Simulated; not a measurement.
# Settings and their price: ZrRu/ZrZn superlattice along [110] (96 atoms)

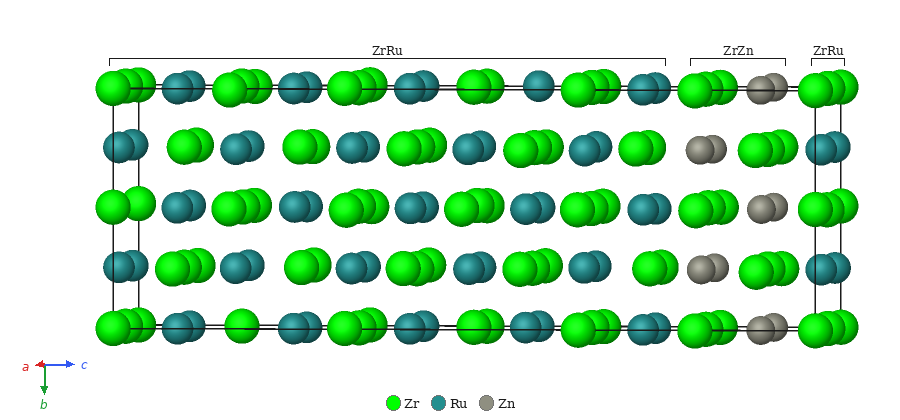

The cell (zirconium green, ruthenium teal, zinc grey). Some periodic images of atoms are drawn too.

The cell holds 96 atoms: 48 Zr, 40 Ru and 8 Zn. Cell: a = 6.589 Å, b = 9.318 Å, c = 27.559 Å, α = 90.0°, β = 90.0°, γ = 90.0°. It derives from ZrRu and ZrZn. CsCl-type lattice with in-plane constant 3.2945 Å; 5 periods of ZrRu and 1 of ZrZn along [110], 2 x 2 in-plane cells; the two parts stretched along z by 0.9787 and 1.0215; no plane holds both Ru and Zn; every coordinate displaced by a Gaussian of 0.03 Å. Regions: ZrRu, 80 atoms (40 Zr and 40 Ru); ZrZn, 16 atoms (8 Zn and 8 Zr).

Geometry: as in the input.

Reference run: Kohn-Sham DFT, PBE, PAW (set soft_2), plane waves, cutoff 420 eV, k-mesh 3×2×1, fermi-dirac smearing of 0.1 eV.

```
r.m.s. force component                           : 0.3258 eV/Å
pressure                                         : 0.6744 GPa
spacing of highest filled and lowest empty level : 0.0185 eV
SCF cycles                                       : 11
time                                             : 1.8 min on 8 threads of AMD EPYC 9R45, shared host
```

Q: Estimate how much each variant changes the results, and its time and memory.
- support functions medium
- functional revPBE
- rPW86 exchange with PBE correlation+rVV10
- cutoff 600 eV
- Γ point alone
- support functions low

Each row is set against the plane-wave reference (Kohn-Sham DFT, PBE, PAW (set soft_2), plane waves; r.m.s. force component 0.326 eV/Å). Energies are set beside the reference only for runs with its functional, potentials and electron count. The program adds a Pulay correction for the finite basis to its stress, so pressure follows the cutoff otherwise than in a code without one. Times are for 8 threads of AMD EPYC 9R45, shared host. The reference's time includes the DOS, ELF and grids, which some other runs skip.

```csv
run,"Δ force, r.m.s. (meV/Å)",share of r.m.s. force (%),Δ energy (meV/atom),Δ pressure (GPa),cycles,time,host memory (GiB)
reference,-,-,-,-,11,1.8 min,10
support functions medium,0.838,0.257,-1.45,0.0157,19,2 min,4.8
functional revPBE,5.75,1.76,-,2.26,11,98 s,10
rPW86 exchange with PBE correlation+rVV10,47.1,14.5,-,3.25,10,1.7 min,10
cutoff 600 eV,0.08,0.0245,-1.52,-0.0099,11,2.8 min,11
Γ point alone,158,48.6,196,-0.174,11,13 s,3.5
support functions low,1.31,0.404,-1.45,0.0159,16,1.7 min,4.8
```

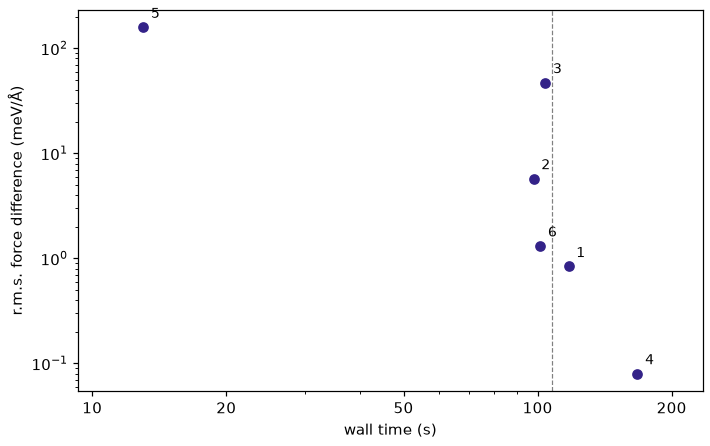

Force difference from the reference against wall time; the dashed line marks the reference's time. Points: 1 support functions medium; 2 functional revPBE; 3 rPW86 exchange with PBE correlation+rVV10; 4 cutoff 600 eV; 5 Γ point alone; 6 support functions low.

Among the changes of functional, dispersion, potentials or spin set against this reference, rPW86 exchange with PBE correlation+rVV10 moves the forces most, by 47 meV/Å r.m.s. (14 %). Among numerical settings the force difference runs from 0.08 meV/Å (cutoff 600 eV) to 158 meV/Å (Γ point alone). Differences between support functions and plane waves include what basis error the plane-wave run still has. 

[Logs are printed without paths, hosts, clocks, repeated set-up lines and the standing remarks that a program may print on its own settings, such as how far it seeks lower states.]

[Hosts, paths, dates, database ids (printed as entryN), source tags and the programs' standing remarks are cut or masked in the printed files.]
